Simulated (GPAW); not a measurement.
# The Nb L₃ absorption edge of Al₃Nb beside the emission into the same level

Al₃Nb (space group I4/mmm, No. 139), a = 3.834 Å and c = 8.585 Å. The absorbing Nb atom has 12 Al at 2.71 to 2.88 Å as nearest neighbours. GPAW gave the spectrum, with LDA and dipole transitions into the empty bands. The core level stays filled, so the final states are those of the ground state. The lines are broadened by a Gaussian of 1.66 eV full width that widens to 3.5 eV at 25 eV.

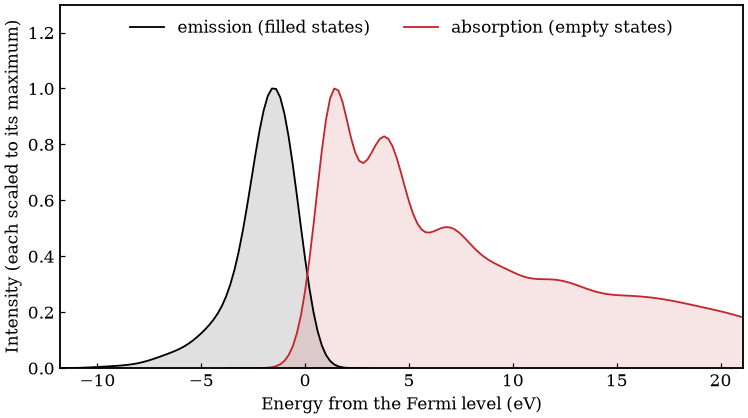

The emission is strongest 1.5 eV below the Fermi level, the absorption 1.5 eV above it. There is no gap on the mesh used, so the filled and empty parts meet. Both parts show the d and s character at the Nb atom: emission that of the filled bands, absorption that of the empty ones. Such bands belong to the neighbours as well. Only the L₃ part is shown: the L₂ edge isn't added. Part of the fall towards the end of the range may be lost weight, since the method's partial waves grow incomplete there. The missing core hole would change the absorption, in the first few eV most of all. The run says nothing on whether this crystal structure is the stable one.

Values given without a source come from calculations.

Run times and hardware (GPAW, LDA, NbAl3, 4 atoms, cutoff 430 eV), all on 4 MPI ranks of Intel Xeon Platinum 8488C (Sapphire Rapids), shared host:

| run | k-mesh | spectrum's k-mesh | empty bands | wall time |
| --- | --- | --- | --- | --- |
| SCF | 9×9×9 | – | – | 13 s |
| core-level spectrum | 12×12×12 | 8×8×8 | 46 | 31 s |
